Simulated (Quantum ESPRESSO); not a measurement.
# Counting the atoms in a cell of CaB₆

CaB₆ in the cubic space group Pm3̄m; a = 4.131 Å. Cell and atoms were relaxed with vdW-DF2 in Quantum ESPRESSO.

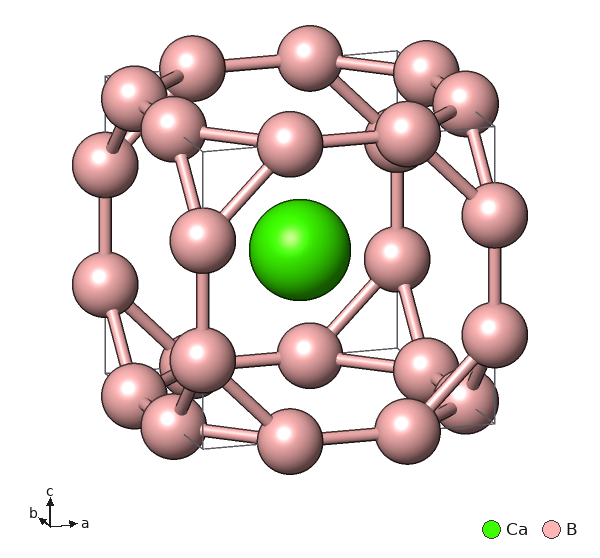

The picture shows more atoms than one cell owns: a corner is shared by eight cells, an edge by four and a face by two. That gives:

| element | place | drawn | share of each | atoms |
| --- | --- | --- | --- | --- |
| Ca | inside | 1 | 1 | 1 |
| B | on an edge | 24 | 1/4 | 6 |

So the cell holds 1 Ca and 6 B, which is one formula unit of CaB₆.

Its volume is 70.52 Å³ and the atoms in it weigh 104.94 u, so the density is 104.94 × 1.6605 / 70.52 = 2.47 g/cm³.

The run (Quantum ESPRESSO's pw.x, cell relaxation, rev-vdW-DF2, CaB6, 7 atoms, k-mesh 6×6×6, cutoff 612.3 eV) took 71 s on 4 MPI ranks of Arm Neoverse V1, shared host.

[This study's Quantum ESPRESSO runs used version 7.5.]
